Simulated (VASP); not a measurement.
# Match the bands to the compounds

CaF₂ and BaF₂ in one structure type (Fm3̄m), both computed with LDA in VASP. They differ in one element alone, Ca and Ba, which stand in one column of the periodic table. Each panel has its zero at its own valence-band top.

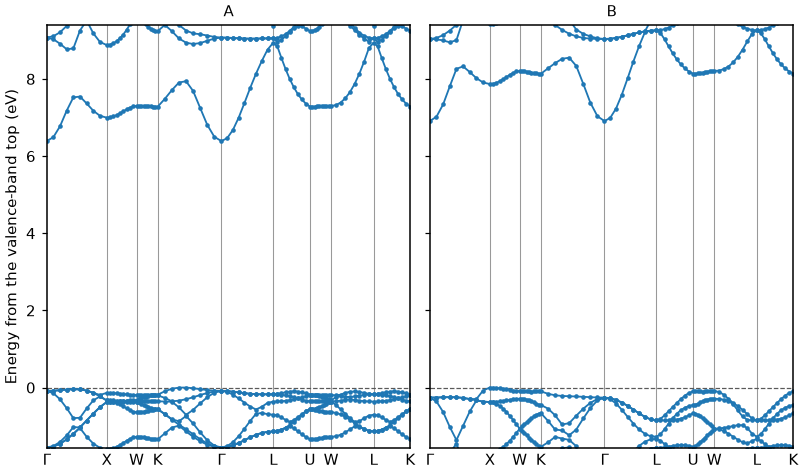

**Which panel shows which compound? The gap falls down the column in these runs.**

A is BaF₂ and B is CaF₂.

| compound | a (Å) | gap on the path (eV) | kind | valence top | conduction bottom |
| --- | --- | --- | --- | --- | --- |
| CaF₂ | 5.46 | 6.91 | indirect | X | Γ |
| BaF₂ | 6.20 | 6.39 | indirect | between K and Γ (about 44 % of the way from K) | Γ |

Both gaps are indirect on this path. Spin–orbit coupling is left out, which matters most for the heaviest of them.

What the underlying runs cost (VASP, SCF and bands, LDA, 3 atoms, cutoff 460 eV), on shared hosts:

| formula | k-mesh | hardware | wall time |
| --- | --- | --- | --- |
| CaF2 | 8×8×8 | 4 MPI ranks of AMD EPYC 7R43 (Zen 3) | 58 s |
| BaF2 | 6×6×6 | 4 MPI ranks of Intel Xeon Platinum 8488C (Sapphire Rapids) | 21 s |
